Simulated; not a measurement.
**Single-point calculation of SnSe**

System: SnSe (8 atoms in the cell).
Method: DFT LDA, scalar-relativistic, plane waves, PAW, no spin polarisation.

The structure derives from a Materials Project entry. It belongs to a series of runs on one base structure; here: the crystal opened by +2.00 A across the cut. Figures and captions count atoms from 1; the log counts them from 0 in places.

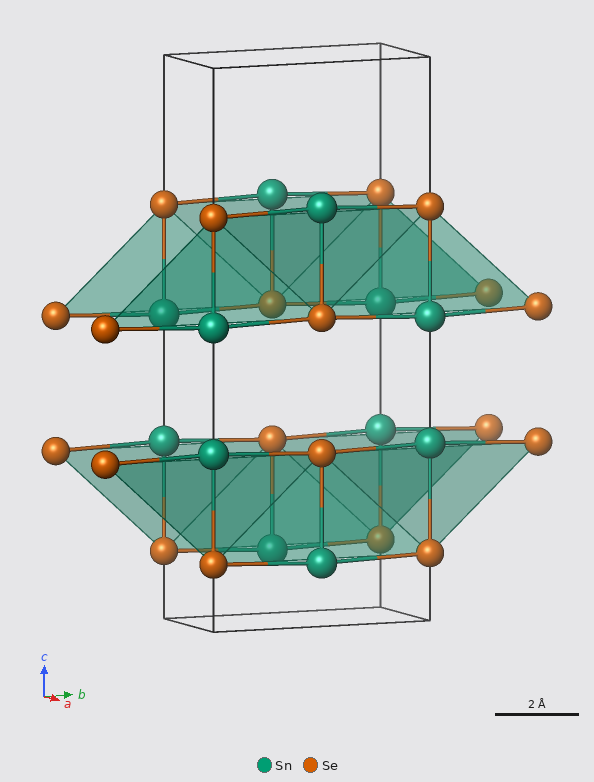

**Figure 1.** The structure as given in the input (polyhedral view of the cell of the calculation, seen slightly off an axis; polyhedra are completed across the faces of the cell). An atom can appear more than once, as a periodic image.

Input file:
```yaml
crystal:
  lattice:
    - [0.0, 0.0, -2.9735833643]
    - [-5.7315740317, 0.0, 0.0]
    - [0.0, 13.7607486743, 0.0]
  atoms:
    - { symbol: Sn, position: [0.0002830885, 0.5, 0.7423006094] }
    - { symbol: Sn, position: [0.0002830885, 0.5, 0.1123584614] }
    - { symbol: Sn, position: [0.9997169115, 0.0, 0.314971074] }
    - { symbol: Sn, position: [0.9997169115, 0.0, 0.5396879967] }
    - { symbol: Se, position: [0.0002355142, 0.5, 0.5472697937] }
    - { symbol: Se, position: [0.0002355142, 0.5, 0.307389277] }
    - { symbol: Se, position: [0.9997644858, 0.0, 0.1199402584] }
    - { symbol: Se, position: [0.9997644858, 0.0, 0.7347188123] }
basis:
  ecutwfc: 420
kpoints:
  mp_grid: { grid: [13, 7, 4] }
hamiltonian:
  xc: lda
scf:
  occupations: { method: gaussian, width: 0.15 }
output:
  forces: true
  stress: true
  eigenvalues: true
```

Launch command:
```bash
dft run input.yaml --threads 2 --pin off --max-ram 5120MiB --backend cpu --events-out ev --progress --plain --runs-dir out
```

The program's output:
```
Engine: dft, x86_64-unknown-linux-gnu
Pseudopotentials: kind: paw
Pseudopotential: Sn, paw, valence charge 14, recommended cutoff 420 eV (normal), Sn.paw
Pseudopotential: Se, paw, valence charge 16, recommended cutoff 420 eV (normal), Se.paw
Functional definition: SPW92
  exchange = slater_x
  correlation = pw_c
Crystal: 8 atoms, lattice volume = 234.529 Å³
Basis set: ecut = 420 eV, 4535 PW (Γ)
Bands: 72, of which v1, the nominal top of the filled ones, is band 60 counted from 1 (59 counted from 0)
Symmetry: 4 space group operations
Space group: Pmm2 (ITA 25), of the structure as read, at distance tolerance 6.2e-5 Å
k-points: 84 of 364 (time reversal used)
Non-local potential: Sn, projectors of the file, l = 0: 2, l = 1: 2, l = 2: 2, l = 3: 2
Non-local potential: Se, projectors of the file, l = 0: 2, l = 1: 2, l = 2: 3, l = 3: 1
PAW form: soft (Blöchl's): semilocal exchange-correlation on the pseudo side does not see the compensation charge
PAW frozen core: Sn, regenerated for the run's functional, and the local potential with it (the file was generated under x = pbe(κ = 0.804, μ = 0.2195149727645171), c = pbe(β = 0.06672455060314922))
PAW frozen core: Se, regenerated for the run's functional, and the local potential with it (the file was generated under x = pbe(κ = 0.804, μ = 0.2195149727645171), c = pbe(β = 0.06672455060314922))
PAW one-centre angular grid: Sn, 590 points (default); XC on 64 Gauss nodes
PAW one-centre angular grid: Se, 590 points (default); XC on 64 Gauss nodes
Initial density: superposition of atomic densities (neutral atoms: chi_scale 0, normalization atom), corrected by the library's trained network
Initial wavefunctions: pseudopotential atomic-orbital guess
Functional: x = slater, c = lda
SCF iter   1: F=—  HF=-45052.169980 eV  |F-HF|=—  |Δ(HF+E_count)|=         —  Δρ=6.02e-3  dr2=6.90e-2  ethr=1.77e-3  ⟨swp⟩=7.5  Hψ=24841  notcnv=0  defer=26
preconditioner: auto → LDOS  [metal: Δε(μ)=0.002 eV  Ē_g=16.670 eV  σ=0.150 eV  W_gap=0.01  n_scr=60 (ndim 8)  ℏωp=21.7 eV  f_vac=0.149  D(μ)=3.97/eV (n_scr^D=16)  β→1.0]
SCF iter   2: F=—  HF=-45052.157024 eV  |F-HF|=—  |Δ(HF+E_count)|=   1.30e-2  Δρ=3.29e-3  dr2=3.85e-2  ethr=5.75e-5  ⟨swp⟩=2.0  Hψ=10917  notcnv=0  defer=332
SCF iter   3: F=—  HF=-45052.143568 eV  |F-HF|=—  |Δ(HF+E_count)|=   1.35e-2  Δρ=6.49e-4  dr2=2.15e-3  ethr=3.21e-5  ⟨swp⟩=2.0  Hψ=9093  notcnv=0  defer=332
SCF iter   4: F=—  HF=-45052.142993 eV  |F-HF|=—  |Δ(HF+E_count)|=   5.76e-4  Δρ=1.81e-4  dr2=5.95e-5  ethr=1.79e-6  ⟨swp⟩=2.0  Hψ=9403  notcnv=0  defer=332
SCF iter   5: F=—  HF=-45052.142971 eV  |F-HF|=—  |Δ(HF+E_count)|=   2.21e-5  Δρ=3.98e-5  dr2=5.12e-6  ethr=4.96e-8  ⟨swp⟩=2.0  Hψ=10392  notcnv=0  defer=309
SCF iter   6: F=—  HF=-45052.142971 eV  |F-HF|=—  |Δ(HF+E_count)|=   1.69e-8  Δρ=9.75e-6  dr2=3.50e-7  ethr=4.27e-9  ⟨swp⟩=2.0  Hψ=9522  notcnv=0  defer=304
SCF iter   7: F=-45052.142970 eV  HF=-45052.142970 eV  |F-HF|=1.86e-8  |Δ(HF+E_count)|=   6.09e-8  Δρ=2.32e-6  dr2=2.04e-8  ethr=8.33e-11  ⟨swp⟩=10.9  Hψ=29575  notcnv=0
SCF 1 converged in 7 iterations: F = -45052.142970 eV  dr2 = 2.04e-8
  greatest PAW one-centre occupation: 1.000 electrons in one spin orbital (limit 2), on the Se atom at site 5 (counted from 0), in its partial waves of l = 2
```

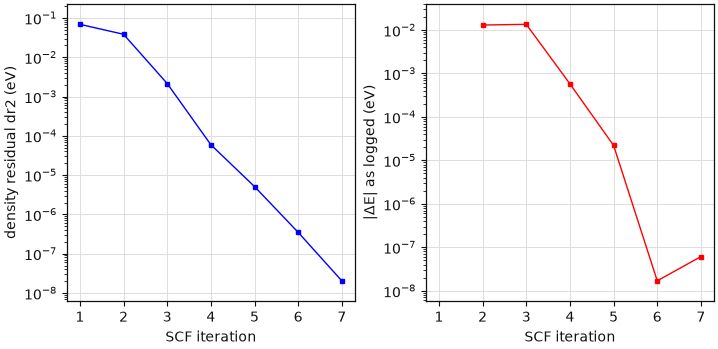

**Figure 2.** Convergence of the self-consistent field: density residual dr2 and size of the energy change against the SCF iteration. The residual falls at every step.

```
SCF converged after 7 iterations
Free energy (F): -45052.142970 eV
Harris-Foulkes:  -45052.142970 eV  (|F-HF|=1.86e-8)
Internal energy: -45052.095839 eV  (E = F + TS)
E sigma→0 (E₀):  -45052.119405 eV
Entropy (-TS):   -0.047132 eV (-5.891 meV/atom)
Fermi energy:    7.847147 eV
--- Per-component energies (eV) ---
  E_band       = -2080.274519
  E_kinetic    = 1227.093972
  E_local      = -18521.374354  (includes V_loc(G=0)·N_el)
  E_nonlocal   = -2466.312612
  E_hartree    = 9517.243115
  E_xc         = -1931.195963
  E_vxc        = -789.014674  (∫ρ·V_xc dr)
  E_paw        = -23286.107815  (= ΣΔE_a)
  E_vpaw       = -565.150993  (= ΣTr[D̂ρ^β])
  E_aug_tail   = -0.002424  (compensation charges beyond the density's cutoff)
  E_ewald      = -9602.008798
  E_core_change = 10.569042  (= ΣΔE_core)
  E_smearing   = -0.047132  (= −TS)
  E_closure    = 0.000000  (closes the sum)
  Σ components = -45052.142970   (vs F -45052.142970, Δ=0.00e0)
--- Forces (eV/Å), atoms counted from 1 ---
  atom   1  Sn     0.00000000    -0.07596550     0.00014666
  atom   2  Sn    -0.00000000     0.07596550     0.00014666
  atom   3  Sn    -0.00000000     0.00722872    -0.00018251
  atom   4  Sn     0.00000000    -0.00722872    -0.00018251
  atom   5  Se    -0.00000000     0.12852803     0.00012613
  atom   6  Se     0.00000000    -0.12852803     0.00012613
  atom   7  Se     0.00000000    -0.07282568    -0.00009029
  atom   8  Se    -0.00000000     0.07282568    -0.00009029
  max |Σ_I F_I| component: 4.25e-9 eV/Å
--- Stress (GPa, compression-positive) ---
       -0.248658       0.000000      -0.000000
        0.000000      -0.569579      -0.000000
       -0.000000      -0.000000       0.093193
  P = ⅓ Tr σ = -0.2417 GPa (-2.417 kbar)
--- Band table (eV; the first three rows and the last of 84) ---
  k-point 0: bands = ["-40.3401", "-40.3398", "-40.3263", "-40.3262", "-40.3207", "-40.3203", "-40.3157", "-40.3157", "-40.3066", "-40.3058", "-40.3058", "-40.3051", "-40.3030", "-40.3026", "-40.2940", "-40.2939", "-40.2876", "-40.2876", "-40.2855", "-40.2855", "-13.9856", "-13.9518", "-13.8824", "-13.8771", "-13.8769", "-13.8052", "-13.7684", "-13.7518", "-13.7296", "-13.7213", "-13.6880", "-13.6866", "-13.6571", "-13.6538", "-13.6528", "-13.6098", "-13.5687", "-13.5687", "-13.5476", "-13.5475", "-6.7759", "-6.5951", "-5.8569", "-5.6389", "-1.2489", "-0.4721", "-0.0627", "0.5239", "1.7886", "2.0494", "2.5316", "3.2368", "3.6357", "4.1768", "4.7961", "6.1715", "7.3174", "9.2532", "9.3968", "9.7215", "9.7325", "9.8468", "10.2228", "10.9170", "11.5581", "12.0693", "12.5429", "12.5894", "12.9418", "12.9978", "13.6424", "14.5476"]
  k-point 1: bands = ["-40.3401", "-40.3398", "-40.3263", "-40.3262", "-40.3207", "-40.3203", "-40.3157", "-40.3157", "-40.3066", "-40.3058", "-40.3058", "-40.3051", "-40.3030", "-40.3026", "-40.2940", "-40.2940", "-40.2876", "-40.2876", "-40.2855", "-40.2855", "-13.9856", "-13.9518", "-13.8824", "-13.8771", "-13.8770", "-13.8052", "-13.7685", "-13.7518", "-13.7294", "-13.7215", "-13.6880", "-13.6867", "-13.6571", "-13.6538", "-13.6528", "-13.6098", "-13.5687", "-13.5687", "-13.5476", "-13.5475", "-6.7750", "-6.5967", "-5.8546", "-5.6406", "-1.2439", "-0.4908", "-0.0479", "0.5168", "1.7911", "2.0451", "2.5818", "3.2452", "3.6286", "4.0695", "4.8252", "6.1196", "7.5753", "9.2538", "9.3957", "9.4836", "9.7227", "9.8460", "10.1489", "10.9347", "11.5955", "12.0342", "12.2842", "12.8351", "13.0334", "13.1402", "13.4769", "15.0389"]
  k-point 2: bands = ["-40.3401", "-40.3398", "-40.3263", "-40.3262", "-40.3207", "-40.3203", "-40.3157", "-40.3157", "-40.3066", "-40.3058", "-40.3058", "-40.3051", "-40.3030", "-40.3026", "-40.2940", "-40.2940", "-40.2876", "-40.2876", "-40.2855", "-40.2855", "-13.9856", "-13.9518", "-13.8824", "-13.8770", "-13.8770", "-13.8052", "-13.7685", "-13.7518", "-13.7291", "-13.7217", "-13.6879", "-13.6867", "-13.6571", "-13.6538", "-13.6528", "-13.6098", "-13.5687", "-13.5687", "-13.5476", "-13.5475", "-6.7741", "-6.5983", "-5.8523", "-5.6423", "-1.2387", "-0.5087", "-0.0339", "0.5096", "1.7937", "2.0407", "2.6375", "3.2540", "3.6212", "3.9616", "4.8560", "6.0666", "7.9375", "9.0380", "9.2544", "9.3946", "9.7240", "9.8453", "10.2320", "10.9525", "11.6488", "11.9814", "12.0800", "12.7433", "13.0526", "13.3876", "13.6684", "15.6450"]
  k-point 83: bands = ["-40.3297", "-40.3296", "-40.3269", "-40.3266", "-40.3241", "-40.3237", "-40.3092", "-40.3092", "-40.3061", "-40.3045", "-40.3037", "-40.3037", "-40.3027", "-40.3023", "-40.2974", "-40.2974", "-40.2859", "-40.2859", "-40.2852", "-40.2852", "-13.8601", "-13.8185", "-13.8125", "-13.8052", "-13.7856", "-13.7555", "-13.7498", "-13.7341", "-13.7226", "-13.7224", "-13.7082", "-13.7081", "-13.7013", "-13.7011", "-13.6732", "-13.6730", "-13.5606", "-13.5066", "-13.4510", "-13.4509", "-4.8379", "-4.6535", "-4.5804", "-4.4422", "1.0034", "1.6026", "1.7125", "2.0184", "2.6201", "2.8461", "2.9841", "3.1708", "4.7893", "5.0556", "5.4039", "5.4148", "5.4760", "5.8615", "6.0598", "6.3565", "7.0266", "7.9139", "8.1227", "8.8396", "10.0429", "10.6354", "11.0266", "11.2358", "11.6029", "11.8413", "12.0539", "12.1572"]
```

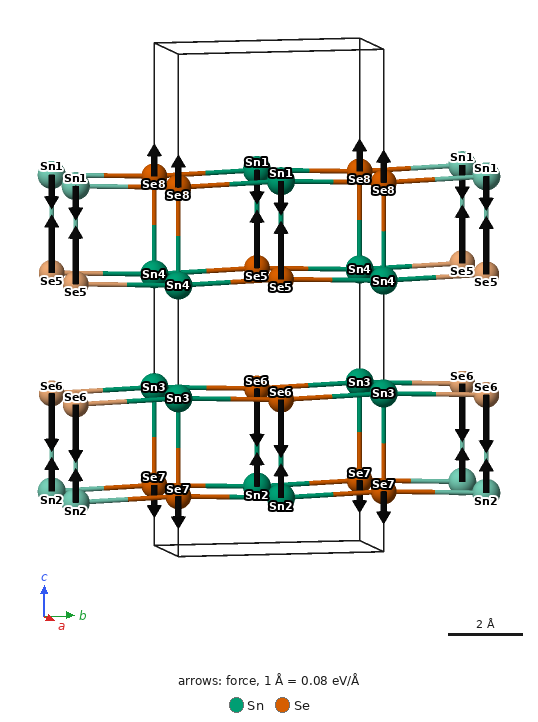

**Figure 3.** Forces on the atoms as black arrows (ball-and-stick view of the cell of the calculation, seen slightly off an axis; neighbours outside the cell are drawn fainter; atoms are numbered from 1 in the order of the input); the smallest are left out. The largest act on Se5, Se6 (0.13 eV/Å); Sn1, Sn2 (0.08 eV/Å); Se7, Se8 (0.07 eV/Å). The geometry is not a stationary point of this energy.

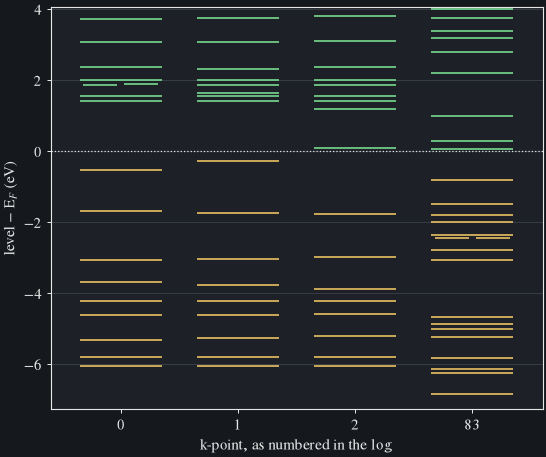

**Figure 4.** Kohn–Sham levels near the Fermi level (dotted) at the few k-points that the log prints; levels within 0.02 eV of each other stand side by side. The system is metallic on the full mesh.

Summary:

- outcome: converged
- space group (tolerance 0.01 Å): Pmmm (47)
- electrons treated: 120
- free energy: −45052.1430 eV
- Fermi energy: 7.847 eV
- gap on the k-point mesh: none (metallic)
- pressure: −0.24 GPa
- largest force (length of the vector): 0.129 eV/Å
- hardware: 2 threads of Oxide Virtual Turin-like (Zen 5), 32 GiB of memory available, shared host
- wall time: 27 s (CPU time 54 s)
- peak memory: 1.2 GiB
